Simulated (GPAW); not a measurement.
# Quasiparticle gap of HfS2 (P-3m1) in GPAW

Wanted: ground state, empty states, screening and self-energy for HfS2 (P-3m1).

Method: PBE and many-body steps on it, plane waves, in GPAW 26.7.0.

**Experimental background.**

- Gap 1.96 eV: fundamental indirect gap, first of three quoted experimental values; bulk crystal (quoted in “Stress-Tuned Optical Transitions in Layered 1T-MX2 (M=Hf, Zr, Sn; X=S, Se) Crystals”, 2022, pmc:9565717).

This is a report of a sequence of runs, with most program output left out.

## Step 1: The structure

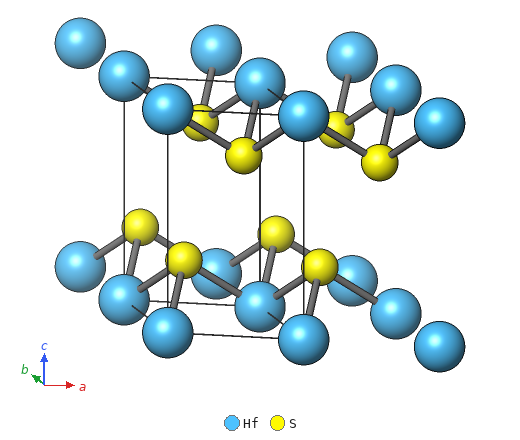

The cell as given, slightly off an axis (hafnium blue, sulfur yellow). 2×2×1 cells are drawn. Bonds to atoms that aren't drawn are left out. Some periodic images of atoms are drawn too.

The cell and positions are those that the Materials Project relaxed with its own functionals (PBE, PBE+U or r2SCAN), kept fixed. Spin-orbit coupling is left out unless a step names it.

## Step 2: Ground state

This step: GPAW 26.7.0; DFT, PBE, plane waves, PAW.

The ground-state density comes first.

Input file run.py:

```python
import json
import numpy as np
from gpaw.mpi import world
from ase import Atoms
from gpaw import GPAW, PW, FermiDirac

atoms = Atoms(['Hf', 'S', 'S'],
    cell=[[3.6396641800, 0.0000000000, 0.0000000000],
      [-1.8198320900, 3.1520416411, 0.0000000000],
      [0.0000000000, 0.0000000000, 6.0555624700]],
    scaled_positions=[[0.0000000000, 0.0000000000, 0.0000000000],
      [0.6666666667, 0.3333333333, 0.7639520500],
      [0.3333333333, 0.6666666667, 0.2360479500]],
    pbc=(True, True, True))
calc = GPAW(mode=PW(450),
    xc='PBE',
    kpts={'size': (6, 6, 4), 'gamma': True},
    occupations=FermiDirac(0.001),
    nbands=-7,
    convergence={'density': 1e-6, 'bands': -3},
    maxiter=100,
    txt='gs.txt')
atoms.calc = calc
res = {'energy': atoms.get_potential_energy()}
kpts = calc.get_ibz_k_points()
res['kpts'] = kpts
res['eigenvalues'] = [calc.get_eigenvalues(kpt=k) for k in range(len(kpts))]
res['n_electrons'] = calc.get_number_of_electrons()
calc.write('gs.gpw')

if world.rank == 0:
    with open('result.json', 'w') as f:
        json.dump(res, f, default=lambda x: x.tolist())
```

Run with:

```
$ mpirun -n 4 gpaw python run.py
```

Elapsed: 6.7 s, on 4 MPI ranks of Arm Neoverse V1, shared host; peak memory 0.63 GiB.

This step gave:

- total energy: -20.40 eV
- gap: 1.225 eV
- k of the valence top: 0, 0, 0
- k of the conduction bottom: 0.5, 0.5, 0.5
- least direct gap: 1.978 eV

The gap is indirect, with the least direct gap 0.75 eV higher.

## Step 3: Bands along the symmetry lines

The cheap functional maps the bands first; the places of the edges decide which points the dearer methods must see.

Input file run.py:

```python
import json
import numpy as np
from gpaw.mpi import world
from gpaw import GPAW

path = [[0.000000, 0.000000, 0.000000],
    [0.062500, 0.000000, 0.000000],
    [0.125000, 0.000000, 0.000000],
    [0.187500, 0.000000, 0.000000],
    [0.250000, 0.000000, 0.000000],
    [0.312500, 0.000000, 0.000000],
    [0.375000, 0.000000, 0.000000],
    [0.437500, 0.000000, 0.000000],
    [0.500000, 0.000000, 0.000000],
    [0.479167, 0.041667, 0.000000],
    [0.458333, 0.083333, 0.000000],
    [0.437500, 0.125000, 0.000000],
    [0.416667, 0.166667, 0.000000],
    [0.395833, 0.208333, 0.000000],
    [0.375000, 0.250000, 0.000000],
    [0.354167, 0.291667, 0.000000],
    [0.333333, 0.333333, 0.000000],
    [0.291667, 0.291667, 0.000000],
    [0.250000, 0.250000, 0.000000],
    [0.208333, 0.208333, 0.000000],
    [0.166667, 0.166667, 0.000000],
    [0.125000, 0.125000, 0.000000],
    [0.083333, 0.083333, 0.000000],
    [0.041667, 0.041667, 0.000000],
    [0.000000, 0.000000, 0.000000],
    [0.000000, 0.000000, 0.062500],
    [0.000000, 0.000000, 0.125000],
    [0.000000, 0.000000, 0.187500],
    [0.000000, 0.000000, 0.250000],
    [0.000000, 0.000000, 0.312500],
    [0.000000, 0.000000, 0.375000],
    [0.000000, 0.000000, 0.437500],
    [0.000000, 0.000000, 0.500000],
    [0.062500, 0.000000, 0.500000],
    [0.125000, 0.000000, 0.500000],
    [0.187500, 0.000000, 0.500000],
    [0.250000, 0.000000, 0.500000],
    [0.312500, 0.000000, 0.500000],
    [0.375000, 0.000000, 0.500000],
    [0.437500, 0.000000, 0.500000],
    [0.500000, 0.000000, 0.500000],
    [0.479167, 0.041667, 0.500000],
    [0.458333, 0.083333, 0.500000],
    [0.437500, 0.125000, 0.500000],
    [0.416667, 0.166667, 0.500000],
    [0.395833, 0.208333, 0.500000],
    [0.375000, 0.250000, 0.500000],
    [0.354167, 0.291667, 0.500000],
    [0.333333, 0.333333, 0.500000],
    [0.291667, 0.291667, 0.500000],
    [0.250000, 0.250000, 0.500000],
    [0.208333, 0.208333, 0.500000],
    [0.166667, 0.166667, 0.500000],
    [0.125000, 0.125000, 0.500000],
    [0.083333, 0.083333, 0.500000],
    [0.041667, 0.041667, 0.500000],
    [0.000000, 0.000000, 0.500000],
    [0.500000, 0.000000, 0.500000],
    [0.500000, 0.000000, 0.437500],
    [0.500000, 0.000000, 0.375000],
    [0.500000, 0.000000, 0.312500],
    [0.500000, 0.000000, 0.250000],
    [0.500000, 0.000000, 0.187500],
    [0.500000, 0.000000, 0.125000],
    [0.500000, 0.000000, 0.062500],
    [0.500000, -0.000000, 0.000000],
    [0.333333, 0.333333, 0.500000],
    [0.333333, 0.333333, 0.437500],
    [0.333333, 0.333333, 0.375000],
    [0.333333, 0.333333, 0.312500],
    [0.333333, 0.333333, 0.250000],
    [0.333333, 0.333333, 0.187500],
    [0.333333, 0.333333, 0.125000],
    [0.333333, 0.333333, 0.062500],
    [0.333333, 0.333333, 0.000000]]
calc = GPAW('gs.gpw').fixed_density(kpts=path,
    symmetry='off',
    nbands=22,
    convergence={'bands': 18},
    txt='bands.txt')
res = {}
kpts = calc.get_ibz_k_points()
res['kpts'] = kpts
res['eigenvalues'] = [calc.get_eigenvalues(kpt=k) for k in range(len(kpts))]
res['n_electrons'] = calc.get_number_of_electrons()

if world.rank == 0:
    with open('result.json', 'w') as f:
        json.dump(res, f, default=lambda x: x.tolist())
```

Run with:

```
$ mpirun -n 4 gpaw python run.py
```

Wall time 12 s (4 MPI ranks); peak memory 0.71 GiB.

Numbers from this step:

| Property | Result |
| --- | --- |
| gap | 1.187 eV |
| k of the valence top | 0.125, 0, 0 |
| k of the conduction bottom | 0.5, 0, 0.5 |
| least direct gap | 1.976 eV |

The gap is 1.187 eV, −0.038 eV from the run before at this level.

The electronic bands at the labelled points (eV, zero at the top of the highest filled band):

```csv
point,band 9,band 10,band 11,band 12,band 13,band 14,band 15,band 16
Γ,-2.74,-0.06,-0.04,-0.04,2.02,2.02,2.70,5.55
M,-2.43,-2.38,-1.74,-1.24,1.33,4.04,4.06,6.37
K,-3.44,-2.02,-2.02,-1.62,2.62,3.73,3.73,5.72
Γ,-2.74,-0.06,-0.04,-0.04,2.02,2.02,2.70,5.55
A,-2.72,-1.60,-0.13,-0.13,1.99,1.99,2.96,5.89
L,-2.54,-2.26,-1.06,-0.90,1.19,4.03,4.10,5.87
H,-3.59,-2.02,-1.75,-1.75,2.78,3.45,3.45,6.22
A,-2.72,-1.60,-0.13,-0.13,1.99,1.99,2.96,5.89
jump to L,-2.54,-2.26,-1.06,-0.90,1.19,4.03,4.10,5.87
M,-2.43,-2.38,-1.74,-1.24,1.33,4.04,4.06,6.37
jump to H,-3.59,-2.02,-1.75,-1.75,2.78,3.45,3.45,6.22
K,-3.44,-2.02,-2.02,-1.62,2.62,3.73,3.73,5.72
```

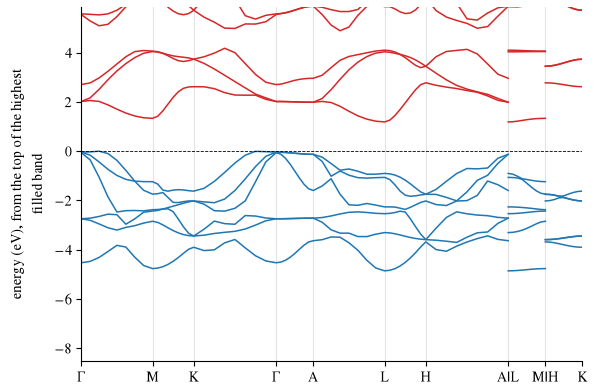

Electronic bands along the path; lines of filled and empty bands in two colours.

## Step 4: Empty states on the mesh, 6×6×4 mesh, 167 bands

The sums over transitions need many empty states on a uniform mesh; this step solves for them.

Input file run.py:

```python
import json
import numpy as np
from gpaw.mpi import world
from gpaw import GPAW

calc = GPAW('gs.gpw').fixed_density(kpts={'size': (6, 6, 4), 'gamma': True},
    parallel={'domain': 1, 'band': 1},
    txt='nscf.txt')
calc.diagonalize_full_hamiltonian(nbands=167)
calc.write('full.gpw', mode='all')
res = {}
kpts = calc.get_ibz_k_points()
res['kpts'] = kpts
res['eigenvalues'] = [calc.get_eigenvalues(kpt=k) for k in range(len(kpts))]
res['n_electrons'] = calc.get_number_of_electrons()

if world.rank == 0:
    with open('result.json', 'w') as f:
        json.dump(res, f, default=lambda x: x.tolist())
```

Run with:

```
$ mpirun -n 4 gpaw python run.py
```

Run time: 28 s. Hardware: 4 MPI ranks; peak memory 1.4 GiB; 1.9 min of CPU time.

This step gave:

| Item | Value |
| --- | --- |
| gap | 1.225 eV |
| k of the valence top | 0, 0, 0 |
| k of the conduction bottom | 0.5, 0.5, 0.5 |
| least direct gap | 1.978 eV |
| k points computed | 24 |
| lowest point of the top converged band, above the valence top | 90.6622 eV |

On this mesh the gap is 1.225 eV.

## Step 5: Screening and self-energy, 6×6×4 mesh, 157 bands, screening to 100 eV

Now the one-shot GW correction: screening in the RPA, then the self-energy of the levels asked for.

This step: G0W0 on PBE, plane waves, PAW.

Input file run.py:

```python
import json
import numpy as np
from gpaw.mpi import world
from gpaw.response.g0w0 import G0W0

gw = G0W0('full.gpw',
    filename='gw',
    kpts=[0, 4, 23],
    bands=(10, 14),
    ecut=100,
    nbands=157,
    integrate_gamma='WS',
    ppa=True)
gw.calculate()
res = {mode: {k: v for k, v in r.items() if k != 'sigma_eskwn'}
       for mode, r in gw.all_results.items()}

if world.rank == 0:
    with open('result.json', 'w') as f:
        json.dump(res, f, default=lambda x: x.tolist())
```

Run with:

```
$ mpirun -n 4 gpaw python run.py
```

It took 4.3 min on 4 MPI ranks; peak memory 1.5 GiB; 17 min of CPU time.

This step gave:

```
G0W0 gap on the points computed              : 2.182 eV
least direct G0W0 gap on the computed points : 3.075 eV
Z at the valence top                         : 0.7818
Z at the conduction bottom                   : 0.8012
starting gap on the mesh                     : 1.225 eV
k of the valence top                         : 0, 0, 0
k of the conduction bottom                   : 0.5, 0.5, 0.5
```

The gap on the mesh goes from 1.23 eV to 2.18 eV, a correction of +0.96 eV.

Limits: finite bands, cutoff and mesh; no spin-orbit coupling. v1 is the top filled band, c1 the lowest empty one. Levels before and after the correction, in eV, zero at the valence-band top of each column:

```csv
,conduction bottom,valence top
Kohn-Sham,1.23,0.00
G0W0,2.18,0.00
```

```csv
,level,energy (eV)
Kohn-Sham,Γ v2-v1,0.000
Kohn-Sham,Γ c1-c2,2.055
Kohn-Sham,(0.5 0.5 0.5) v2,-1.026
Kohn-Sham,(0.5 0.5 0.5) v1,-0.865
Kohn-Sham,(0.5 0.5 0.5) c1,1.225
Kohn-Sham,(0.5 0.5 0.5) c2,4.071
G0W0,Γ v2-v1,0.000
G0W0,Γ c1-c2,3.200
G0W0,(0.5 0.5 0.5) v2,-1.153
G0W0,(0.5 0.5 0.5) v1,-0.983
G0W0,(0.5 0.5 0.5) c1,2.182
G0W0,(0.5 0.5 0.5) c2,5.440
```

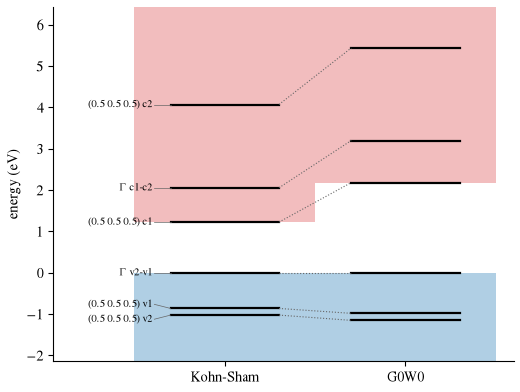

Levels before and after the correction. Shaded: valence and conduction bands.

## Step 6: Where the time went

Times are wall times on 4 MPI ranks of Arm Neoverse V1, shared host, good to a factor of about two.

```csv
step,time,share,memory (GiB)
ground state,6.7 s,2 %,0.63
bands along the symmetry lines,12 s,4 %,0.71
empty states on the mesh,28 s,9 %,1.4
screening and self-energy,4.3 min,85 %,1.5
```

## Step 7: Outcome

```yaml
pbe_gap: 1.19 eV, indirect
g0w0_gap_on_the_mesh: 2.18 eV
g0w0_gap_over_the_zone_rigid_shift: 2.14 eV
gw_settings: 6×6×4 mesh, 157 bands, screening to 100 eV, Godby-Needs plasmon pole
known_limits: not at the basis limit; no spin-orbit coupling
```

**Reading.** G0W0 moves the gap on the mesh from 1.23 eV to 2.18 eV (+0.96 eV), with Z of 0.78 and 0.80 at the edges. The mesh misses the band edges by 0.04 eV in all; a rigid shift gives 2.14 eV for the zone. Only 3 of the mesh's irreducible points were corrected, so a valley elsewhere could overtake. The dearest step here is «screening and self-energy». Against experiment, by G0W0@PBE: the gap of 2.14 eV lies +0.18 eV from the measured 1.96 eV (indirect, quoted 2022). The calculation has static nuclei and no excitons; a measured gap holds zero-point and thermal motion, which mostly lowers it. Bands and cutoff are finite, so the gap is not at the basis limit. The miss can reach some tenths of an eV and take either sign; the mesh is an error of its own. These stock PAW sets were not made for GW; the filled d or f shell of Hf lies in the frozen core, which bears on start and correction. In the G0W0 run levels were corrected at 3 k points alone, so a gap called «on the mesh» is the least over those, and an edge elsewhere would be missed. The many-body steps are scalar-relativistic: spin-orbit coupling is not in them.

[Paths, hosts, dates, memory and timing lines, banners, echoed tables and standing remarks are left out of the program output.]

[Logs are printed without paths, hosts, clocks, repeated set-up lines and the standing remarks that a program may print on its own settings, such as how far it seeks lower states.]

[Runs of the session that timed out or met a known fault of the program may be left out.]

[Hosts, paths, dates, database ids (printed as entryN), source tags and the programs' standing remarks are cut or masked in the printed files.]
